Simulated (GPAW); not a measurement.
# Bands by layer and vacuum level of monolayer GaS, strain +5 %, part 2 of 2

How far below the vacuum do the levels of monolayer GaS, strain +5 % lie, and where along the normal do they sit?

GPAW 26.7.0; DFT, PBEsol, PAW datasets of GPAW, plane waves, scalar-relativistic.

So far, gap on the k-mesh (eV): step 2 (relaxation) 1.48.

### 3. Bands by layer

The main run: bands along the zone's path, the DOS and the planar potential.

File run.py:

```python
import json
import numpy as np
from ase import Atoms
from ase.parallel import paropen
from gpaw import GPAW, PW, FermiDirac, Mixer, MixerDif, setup_paths

setup_paths.insert(0, '.')
atoms = Atoms(['S', 'Ga', 'Ga', 'S'],
              cell=[[3.76425, 0.0, 0.0], [-1.882125, 3.259936, 0.0], [0.0, 0.0, 19.65]],
              scaled_positions=[[0.666666, 0.333333, 0.61366], [0.333333, 0.666666, 0.562323], [0.333333, 0.666666, 0.437677], [0.666666, 0.333333, 0.38634]],
              pbc=(True, True, True))
params = dict(mode=PW(420),
              xc='PBEsol',
              kpts={'size': (12, 12, 1), 'gamma': True},
              occupations=FermiDirac(0.02),
              nbands=-8,
              maxiter=200,
              txt='gs.txt',
              mixer=Mixer(0.05, 8, 80))
atoms.calc = calc = GPAW(**params)
atoms.get_potential_energy()
ef = calc.get_fermi_level()
nk, ns = len(calc.get_ibz_k_points()), calc.get_number_of_spins()
out = dict(free=atoms.get_potential_energy(force_consistent=True), ef=ef, nel=calc.get_number_of_electrons(), cell=atoms.cell[:], frac=atoms.get_scaled_positions(wrap=False),
           eig=[[calc.get_eigenvalues(k, s) for k in range(nk)] for s in range(ns)], forces=atoms.get_forces(apply_constraint=False))
out['v'] = calc.get_electrostatic_potential().mean(axis=(0, 1))
out['site_potential'] = calc.get_atomic_electrostatic_potentials()
dos = calc.dos(shift_fermi_level=False)
e = ef + np.arange(-30, 12, 0.05)
out['e'], out['dos'] = e - ef, dos.raw_dos(e, width=0.12)
kpts = [[0.333333, 0.333333, 0.0], [0.316667, 0.316667, 0.0], [0.3, 0.3, 0.0], [0.283333, 0.283333, 0.0], ..., [0.35, 0.3, 0.0]]  # list cut here
bands = calc.fixed_density(kpts=kpts, symmetry='off', txt='bands.txt', convergence={'bands': -2})
out['band_e'] = [[bands.get_eigenvalues(k, s) for k in range(len(kpts))] for s in range(ns)]
bands.write('bands.gpw', mode='all')
with paropen('out.json', 'w') as f:
    json.dump(out, f, default=lambda a: a.tolist())
```

Command:

```
$ gpaw-setup -f PBEsol S > setup.log
$ gpaw-setup -f PBEsol Ga > setup.log
$ OMP_NUM_THREADS=1 mpirun -n 2 gpaw python run.py > run.log
```

Numbers of over 12 decimals in the logs are rounded to 6 here.

Log:

```text
__  _  _
 | _ |_)|_||  |
 |__||  | ||/\| - 26.7.0

units:  Angstrom and eV
cores:  2
OpenMP: True

Versions:

Paths:
        _gpaw.cpython-312-x86_64-linux-gnu.so

Git-hashes:

OMP_NUM_THREADS: 1

Environment variables:
  GPAW_CPUPY:          False
  GPAW_DEBUG:          False
  GPAW_MPI_BACKEND:    cgpaw
  GPAW_MPI_OPTIONS:    None
  GPAW_NO_C_EXTENSION: False
  GPAW_NO_GPU_MPI:     False
  GPAW_TRACE:          False
  GPAW_USE_GPUS:       False

Input parameters:
  mode=PW(ecut=420.0),
  kpts=MonkhorstPack(size=(12, 12, 1), gamma=True),
  maxiter=200,
  mixer=Pulay(name='pulay', nmaxold=8, beta=0.05, weight=80, sigma=0.015, g_ss=None),
  nbands=-8,
  occupations=Occupations(name='fermi-dirac', width=0.02, fixmagmom=False),
  xc=XC(name='PBEsol')

Diagonalizing LCAO Hamiltonian
Converting LCAO to pw mode

           S
        Ga

        Ga
           S

Atoms  # Å, Bohr magnetons
|   | symbol |         x |        y |         z |    initial magnetic moments |
|---|--------|-----------|----------|-----------|-----------------------------|
| 0 |      S |  1.882123 | 1.086644 | 12.058419 | ( 0.0000,  0.0000,  0.0000) |
| 1 |     Ga | -0.000000 | 2.173288 | 11.049647 | ( 0.0000,  0.0000,  0.0000) |
| 2 |     Ga | -0.000000 | 2.173288 |  8.600353 | ( 0.0000,  0.0000,  0.0000) |
| 3 |      S |  1.882123 | 1.086644 |  7.591581 | ( 0.0000,  0.0000,  0.0000) |

Unit cell  # Å
| periodic |         x |        y |         z |   lengths |     angles |
|----------|-----------|----------|-----------|-----------|------------|
|      yes |  3.764250 | 0.000000 |  0.000000 |  3.764250 |  90.000000 |
|      yes | -1.882125 | 3.259936 |  0.000000 |  3.764250 |  90.000000 |
|      yes |  0.000000 | 0.000000 | 19.650000 | 19.650000 | 120.000001 |

Number of symmetries: 2
Symmetry operations  # r_c * U_cc + t_c -> r_c
|   | kind |            matrix            |
|---|------|------------------------------|
| 0 |  E   |  1, 0, 0,  0, 1, 0,  0, 0, 1 |
| 1 |  σ   |  1, 0, 0,  0, 1, 0,  0, 0,-1 |

BZ-sampling:
  Number of BZ points: 144
  Number of IBZ points: 74

  Monkhorst-Pack size: [12, 12, 1]
  Monkhorst-Pack shift: [0.041667, 0.041667, 0.0]

K-points  # in reciprocal-cell coordinates
|     |                                coordinates |     weight |
|-----|--------------------------------------------|------------|
|   0 | ( -0.00000000,  -0.00000000,   0.00000000) | 0.00694444 |
|   1 | ( -0.00000000,   0.08333333,   0.00000000) | 0.01388889 |
|   2 | ( -0.00000000,   0.16666667,   0.00000000) | 0.01388889 |
|   3 | ( -0.00000000,   0.25000000,   0.00000000) | 0.01388889 |
|   4 | ( -0.00000000,   0.33333333,   0.00000000) | 0.01388889 |
|   5 | ( -0.00000000,   0.41666667,   0.00000000) | 0.01388889 |
|   6 | ( -0.00000000,   0.50000000,   0.00000000) | 0.00694444 |
|   7 | (  0.08333333,  -0.41666667,   0.00000000) | 0.01388889 |
|   8 | (  0.08333333,  -0.33333333,   0.00000000) | 0.01388889 |
|   9 | (  0.08333333,  -0.25000000,   0.00000000) | 0.01388889 |
| ... |                                            |            |
|  73 | (  0.50000000,   0.50000000,   0.00000000) | 0.00694444 |

Plane wave coefficients: 4737
Cutoff: 420.0 eV

Spin-components: 1 (collinear spins)
Bands:           17
Projectors:      20
Spin-degeneracy: 2
Datatype:        complex128

  Storage: CPU
  Wave functions: 95_024_288 bytes (47_512_144 per core)
  Projectors: 128_562_272 bytes (64_281_136 per core)

Parallelization:
  kpt:    2
  domain: 1
  band:   1

Density:
  Valence electrons: 18.0
  Components: 1
  Grid points: [18 18 96]
  Charge: 0.0  # |e|

Potential:
  Grid points: [18 18 96]

species:
  S:
    name:    Sulfur
    Z:       16.0
    valence: 6
    core:    10
    charge:  0.0  # [|e|]
    compensation charges:
      type: gauss
      rc: 0.24  # [Å]
      lmax: 2
    cutoffs:
      filter: 1.77  # [Å]
      core: 1.66  # [Å]
    projectors
    | kind |    occ | energy [eV] | rcut [Å] |
    |------|--------|-------------|----------|
    |   3s |  2.000 |     -17.192 |    0.974 |
    |   3p |  4.000 |      -6.978 |    0.979 |
    |    s |        |      10.020 |    0.974 |
    |    p |        |      20.234 |    0.979 |
    |    d |        |       0.000 |    0.900 |

    Using partial waves for S as LCAO basis

  Ga:
    name:    Gallium
    Z:       31.0
    valence: 3
    core:    28
    charge:  0.0  # [|e|]
    compensation charges:
      type: gauss
      rc: 0.37  # [Å]
      lmax: 2
    cutoffs:
      filter: 2.06  # [Å]
      core: 4.17  # [Å]
    projectors
    | kind |    occ | energy [eV] | rcut [Å] |
    |------|--------|-------------|----------|
    |   4s |  2.000 |      -8.959 |    1.164 |
    |   4p |  1.000 |      -2.572 |    1.164 |
    |    s |        |      18.252 |    1.164 |
    |    p |        |      24.640 |    1.164 |
    |    d |        |       0.000 |    1.164 |

    Using partial waves for Ga as LCAO basis

Reference energy: -127369.269447  # eV

eigensolver:
  PPCG
  Converge bands: occupied
  niter=2

density mixing:
  Pulay-Mixer
  Linear mixing parameters: 0.05
  Old densities: 8
  Fourier metric: weight=80, sigma=0.015

occupation numbers:
  Fermi-Dirac:
    width: 0.0200  # eV

poisson solver:
  ecut: 3360.0  # eV

xc functional:
  name: PBEsol with 2 nearest neighbor stencil

Initialization done in: 4.415 s

convergence criteria:
- Maximum [total energy] change in last 3 cyles: 0.0005 eV / valence electron
- Maximum integral of absolute [dens]ity change: 0.0001 electrons / valence electron
- Maximum integral of absolute [eigenst]ate change: 4e-08 eV^2 / valence electron
maximum number of iterations: 200

SCF iterations
|iter     |     time |      energy | eigst |  dens |
|---------|----------|-------------|-------|-------|
|iter:   1|          |  -18.169010 | -0.30 |       |
|iter:   2|          |  -18.103649 | -1.75 | -0.92 |
|iter:   3|          |  -17.843958 | -2.02 | -0.96 |
|iter:   4|          |  -17.819445 | -2.84 | -1.20 |
|iter:   5|          |  -17.792819 | -2.42 | -1.31 |
|iter:   6|          |  -17.802629 | -2.76 | -1.66 |
|iter:   7|          |  -17.786718 | -2.99 | -1.80 |
|iter:   8|          |  -17.786710 | -4.68 | -2.54 |
|iter:   9|          |  -17.786581c| -4.59 | -2.64 |
|iter:  10|          |  -17.786578c| -6.06 | -3.27 |
|iter:  11|          |  -17.786574c| -6.12 | -3.30 |
|iter:  12|          |  -17.786573c| -7.24 | -3.90 |
|iter:  13|          |  -17.786573c| -7.54c| -4.14c|

Converged in 13 steps
SCF loop duration: 53.093 s (4.084 s/step)
Energy contributions relative to reference atoms: (reference = -127369.269447)

Energy contributions:
  Kinetic:          24.666074
  Coulomb:         -23.426347
  Zero:              0.128491
  External:          0.000000
  Xc:              -19.154791
  Entropy:          -0.000000
  Spinorbit:         0.000000
  ----------------------------
  Free energy:     -17.786573
  Extrapolated:    -17.786573

dipole moment: (-1.015659, 0.586305, -0.000285)  # |e|*Ang

Fermi level: -1.821
Eigenvalues  # (at kpt = [-0.000, -0.000, 0.000])
| band index |      eig [eV] | occ [0-2] |
|------------|---------------|-----------|
|          0 |       -15.697 |     2.000 |
|          1 |       -15.493 |     2.000 |
|          2 |        -8.321 |     2.000 |
|          3 |        -5.535 |     2.000 |
|          4 |        -3.890 |     2.000 |
|          5 |        -3.890 |     2.000 |
|          6 |        -3.769 |     2.000 |
|          7 |        -3.769 |     2.000 |
|          8 |        -2.607 |     2.000 |
|          9 |        -0.988 |     0.000 |
|         10 |         0.202 |     0.000 |
|         11 |         2.072 |     0.000 |
|         12 |         2.072 |     0.000 |
|         13 |         3.195 |     0.000 |
|         14 |         3.332 |     0.000 |
|         15 |         3.357 |     0.000 |
|         16 |         3.357 |     0.000 |

Gap: 1.463 eV
Transition (v -> c):
  (s=0, k=13, n=8, [0.08, 0.08, 0.00]) -> (s=0, k=0, n=9, [-0.00, -0.00, 0.00])
Direct/indirect transitions are different
Direct gap: 1.619 eV
Transition at: (s=0, k=0, n=8, [-0.00, -0.00, 0.00])

Forces  # eV/Ang
|        x |        y |        z |
|----------|----------|----------|
|  0.00001 | -0.00001 |  0.00548 |  # S    0
| -0.00001 |  0.00001 | -0.00960 |  # Ga   1
| -0.00001 |  0.00001 |  0.00960 |  # Ga   2
|  0.00001 | -0.00001 | -0.00548 |  # S    3

Force computation time: 0.328  # s

timing:  # [seconds]
  Total:  96.137  # ━━━━━━━━━━━━━━━━━━━━━━━━━━━━━━━━━━━━━━━━━━━━━━━━━━━━━━━━━
  Init:    3.867  # ━━╸
  SCF:    53.093  # ━━━━━━━━━━━━━━━━━━━━━━━━━━━━━━━╸
  Forces:  0.328  #

Max RSS: 366.008  # MiB
```

Wall time 98 s (2 MPI ranks of Intel Xeon at 2.80GHz (Skylake/Cascade Lake), shared host); 3.2 min of CPU time.

Numbers from this step:

```yaml
free_energy: -17.79 eV
fermi_energy: -1.821 eV
gap_on_the_k_mesh: 1.463 eV
ionisation_potential_upper_face: 6.063 eV
upper_vacuum_level_less_the_lowest_empty_level_kohn_sham_affinity: 4.600 eV
ionisation_potential_lower_face: 6.063 eV
```

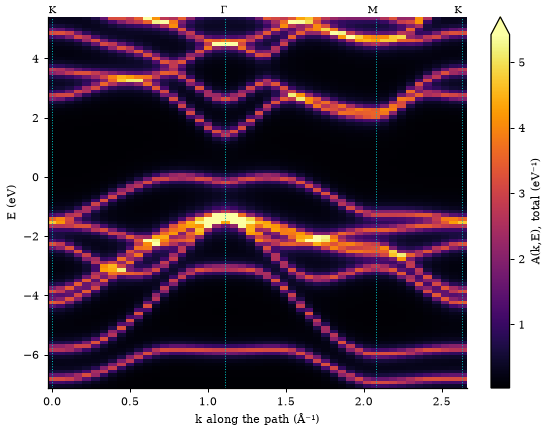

A(k,E), total over k along the path and E. Zero: valence-band maximum.

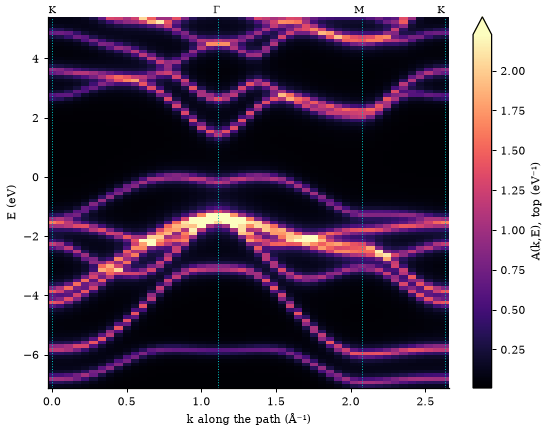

A(k,E), top over k along the path and E. Zero: valence-band maximum.

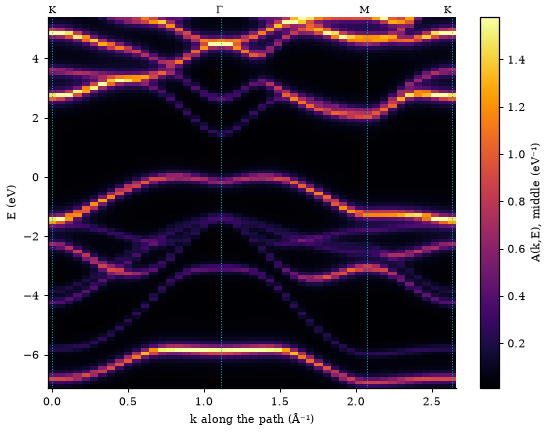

A(k,E), middle over k along the path and E. Zero: valence-band maximum.

Peaks of A(k,E) at the labelled points: for each region the eleven nearest the zero at most, each over 6 % of that point's highest, and the highest may be left out; weight and spread sum the levels within three half widths or 0.3 eV, so near peaks share levels. Peaks of the spectral function, the first 40 of 77 rows:

| point | weight on | E (eV) | A (1/eV) | weight near the peak | rms spread of levels (eV) |
| --- | --- | --- | --- | --- | --- |
| K | total | -6.81 | 3.225 | 1 | 0 |
| K | total | -5.79 | 3.238 | 1 | 0 |
| K | total | -4.25 | 3.386 | 1 | 0 |
| K | total | -3.85 | 3.41 | 1 | 0 |
| K | total | -2.29 | 3.32 | 1 | 0 |
| K | total | -1.55 | 4.732 | 2 | 0.061 |
| K | total | 2.73 | 3.239 | 1 | 0 |
| K | total | 3.59 | 3.233 | 1 | 0 |
| K | total | 4.87 | 3.254 | 1 | 0 |
| K | top | -6.81 | 1.022 | 0.316 | 0 |
| K | top | -5.79 | 1.404 | 0.435 | 0 |
| K | top | -4.25 | 1.404 | 0.413 | 0 |
| K | top | -3.85 | 1.538 | 0.454 | 0 |
| K | top | -2.29 | 1.22 | 0.368 | 0 |
| K | top | -1.57 | 1.706 | 0.655 | 0.058 |
| K | top | 2.73 | 0.672 | 0.205 | 0 |
| K | top | 3.59 | 1.081 | 0.337 | 0 |
| K | top | 4.87 | 0.713 | 0.216 | 0 |
| K | middle | -6.81 | 0.923 | 0.289 | 0 |
| K | middle | -5.79 | 0.249 | 0.074 | 0 |
| K | middle | -4.25 | 0.409 | 0.124 | 0 |
| K | middle | -3.85 | 0.195 | 0.051 | 0 |
| K | middle | -2.29 | 0.666 | 0.199 | 0 |
| K | middle | -1.47 | 1.772 | 0.601 | 0.041 |
| K | middle | 2.73 | 1.692 | 0.528 | 0 |
| K | middle | 3.59 | 0.769 | 0.233 | 0 |
| K | middle | 4.87 | 1.699 | 0.529 | 0 |
| Γ | total | -5.87 | 3.197 | 1 | 0 |
| Γ | total | -3.09 | 3.227 | 1 | 0 |
| Γ | total | -1.39 | 9.394 | 4 | 0.06 |
| Γ | total | -0.15 | 3.28 | 1 | 0 |
| Γ | total | 1.47 | 3.23 | 1 | 0 |
| Γ | total | 2.65 | 3.24 | 1 | 0 |
| Γ | total | 4.53 | 6.4 | 2 | 0 |
| Γ | top | -5.87 | 0.648 | 0.202 | 0 |
| Γ | top | -3.09 | 1.266 | 0.391 | 0 |
| Γ | top | -1.35 | 4.437 | 1.886 | 0.06 |
| Γ | top | -0.15 | 1.228 | 0.372 | 0 |
| Γ | top | 1.47 | 1.387 | 0.43 | 0 |
| Γ | top | 2.65 | 1.376 | 0.425 | 0 |

From the valence-band maximum. Planar mean, electrostatic potential against z:

| z (Å) | planar mean, electrostatic potential (eV) |
| --- | --- |
| 0 | 6.06 |
| 2 | 6.06 |
| 4 | 6.06 |
| 6 | 5.78 |
| 8 | -9.09 |
| 10 | 2.63 |
| 12 | -13.4 |
| 14 | 5.97 |
| 16 | 6.06 |
| 18 | 6.06 |

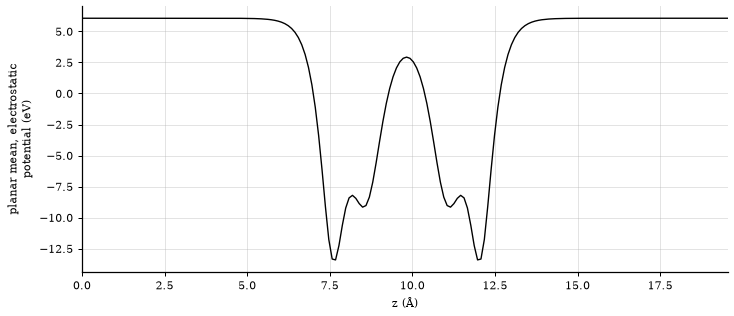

Planar mean, electrostatic potential against z.

The DOS has structure finer than the step of the table below, so its rows give means over 1 eV, whole bins alone (the curve runs from -14.5 to 5.43 eV). Peaks (eV: height): -12.1: 5.55, -5.9: 4.30, -3.3: 4.67, -1.8: 4.91, 2.8: 4.11, 4.7: 5.08, 5.2: 8.20.

Table of DOS by E, zero at the valence-band maximum; means over each step:

| E (eV) | DOS (states/eV/cell) |
| --- | --- |
| -13 | 1.30 |
| -12 | 2.70 |
| -11 | 4.5e-5 |
| -10 | 0 |
| -9 | 0 |
| -8 | 0 |
| -7 | 0.948 |
| -6 | 1.93 |
| -5 | 0.599 |
| -4 | 1.00 |
| -3 | 3.36 |
| -2 | 3.96 |
| -1 | 1.39 |
| 0 | 0.802 |
| 1 | 0.00896 |
| 2 | 0.860 |
| 3 | 2.98 |
| 4 | 0.785 |

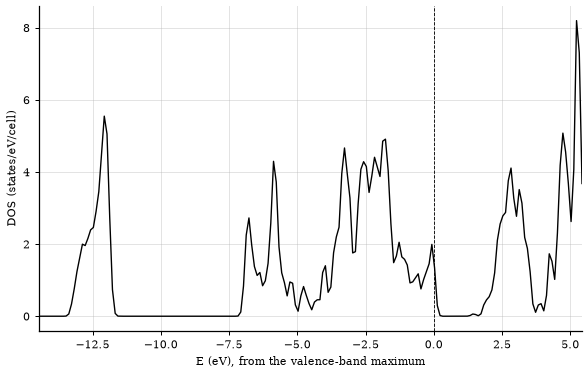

DOS against E.

Electrostatic potential energy averaged over the atom's compensation charge by atom:

| atom | electrostatic potential energy averaged over the atom's compensation charge (eV) |
| --- | --- |
| S1 | -189 |
| Ga2 | -74 |
| Ga3 | -74 |
| S4 | -189 |

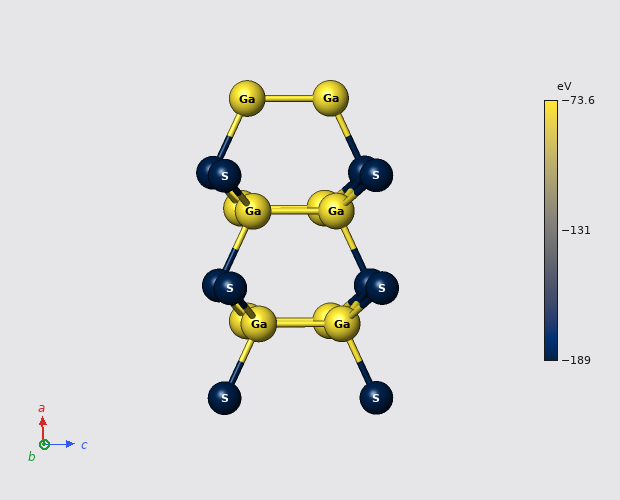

Atoms coloured by electrostatic potential energy averaged over the atom's compensation charge. 2×1×1 cells are drawn. Some periodic images of atoms are drawn too.

States with weight above 0.08 nearest the zero at K of the zone, within the window kept, -6.9 to 5.4 eV (levels that the program groups as degenerate share a row):

| E (eV) | weight, total | weight, top | weight, middle |
| --- | --- | --- | --- |
| -6.81 | 1.00 | 0.32 | 0.29 |
| -5.79 | 1.00 | 0.43 | 0.07 |
| -4.24 | 1.00 | 0.41 | 0.12 |
| -3.85 | 1.00 | 0.45 | 0.05 |
| -2.29 | 1.00 | 0.37 | 0.20 |
| -1.58 | 1.00 | 0.43 | 0.08 |
| -1.46 | 1.00 | 0.22 | 0.52 |
| 2.73 | 1.00 | 0.20 | 0.53 |
| 3.58 | 1.00 | 0.34 | 0.23 |
| 4.87 | 1.00 | 0.22 | 0.53 |

States with weight above 0.08 nearest the zero at Γ of the zone, within the window kept, -6.9 to 5.4 eV (levels that the program groups as degenerate share a row):

| E (eV) | weight, total | weight, top | weight, middle |
| --- | --- | --- | --- |
| -5.87 | 1.00 | 0.20 | 0.52 |
| -3.08 | 1.00 | 0.39 | 0.14 |
| -1.44 | 2.00 | 0.93 | 0.09 |
| -1.32 | 2.00 | 0.95 | 0.05 |
| -0.16 | 1.00 | 0.37 | 0.22 |
| 1.46 | 1.00 | 0.43 | 0.08 |
| 2.65 | 1.00 | 0.42 | 0.13 |
| 4.52 | 2.00 | 0.60 | 0.63 |

States with weight above 0.08 nearest the zero at M of the zone, within the window kept, -6.9 to 5.4 eV (levels that the program groups as degenerate share a row):

| E (eV) | weight, total | weight, top | weight, middle |
| --- | --- | --- | --- |
| -5.98 | 1.00 | 0.44 | 0.07 |
| -3.07 | 1.00 | 0.30 | 0.33 |
| -2.57 | 1.00 | 0.44 | 0.08 |
| -2.33 | 1.00 | 0.47 | 0.04 |
| -1.80 | 1.00 | 0.42 | 0.09 |
| -1.25 | 1.00 | 0.27 | 0.41 |
| 2.06 | 1.00 | 0.32 | 0.30 |
| 2.24 | 1.00 | 0.40 | 0.12 |
| 4.56 | 1.00 | 0.34 | 0.23 |
| 4.71 | 1.00 | 0.33 | 0.32 |

The largest force component on a free atom is 0.010 eV/Å, so the atoms are at rest for these settings too.

### 4. What came out

```yaml
ionisation_potential: 6.06 eV
electron_affinity_kohn_sham: 4.60 eV
```

What this shows: The valence top of monolayer GaS, strain +5 % lies 6.06 eV below the vacuum and the lowest empty level 4.60 eV. The gap on the path is indirect, from a point between K and Γ to Γ. The strain counts from the parent's lattice, not from this functional's own. The affinity uses the Kohn–Sham gap, which is too small, so the true affinity is lower and the true ionisation potential usually higher.

[Logs are printed without paths, hosts, clocks, repeated set-up lines and the standing remarks that a program may print on its own settings, such as how far it seeks lower states.]

[Hosts, paths, dates, database ids (printed as entryN), source tags and the programs' standing remarks are cut or masked in the printed files.]

[Maps of the electrostatic potential energy from the unnamed code leave out the sawtooth potential of an applied field or a dipole correction, so their vacuum need not be flat; work functions include it.]
